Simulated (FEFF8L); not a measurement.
# NiTe₂: extended fine structure at the Te K edge

Melonite (NiTe₂), trigonal, space group P3̄m1 (No. 164); a = 3.861 Å and c = 5.297 Å. The EXAFS of the Te atoms was computed with FEFF from the structure: scattering paths within 5.4 Å, amplitude factor 1. Left: the oscillations, weighted by k². Right: the size of their Fourier transform over k from 3 to 14.5 1/Å. Ticks at the foot mark the neighbours' distances.

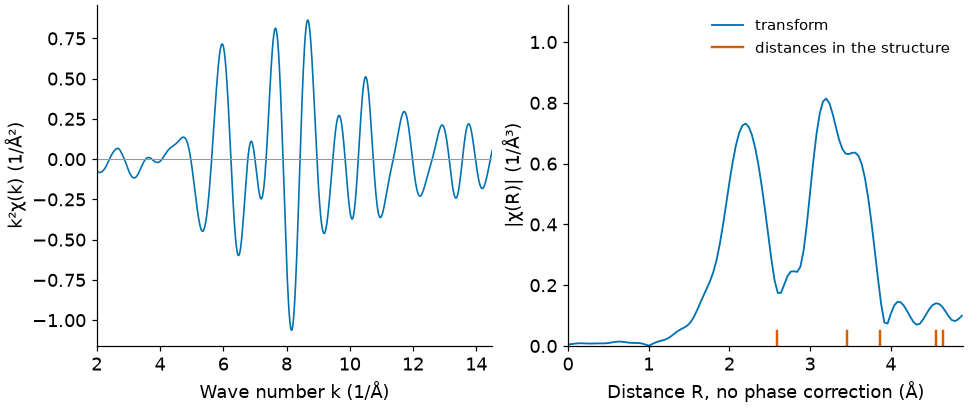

The transform's first clear peak stands at 2.20 Å, 0.40 Å short of the nearest shell (three Ni at 2.59 Å): without a phase correction peaks appear at too small a distance. Farther out follow six Te at 3.46 Å, six Te at 3.86 Å and three Ni at 4.56 Å. The highest peak lies at 3.20 Å. Thermal motion is put in for 150 K by a Debye model, whose Debye temperature of 200 K is assumed. One Debye temperature serves for all pairs, so stiff bonds are damped too much and soft ones too little.

Cost of the run (FEFF8L, EXAFS paths, NiTe2, core hole full): 4.1 s of wall time on 1 thread of Arm Neoverse V2, shared host.
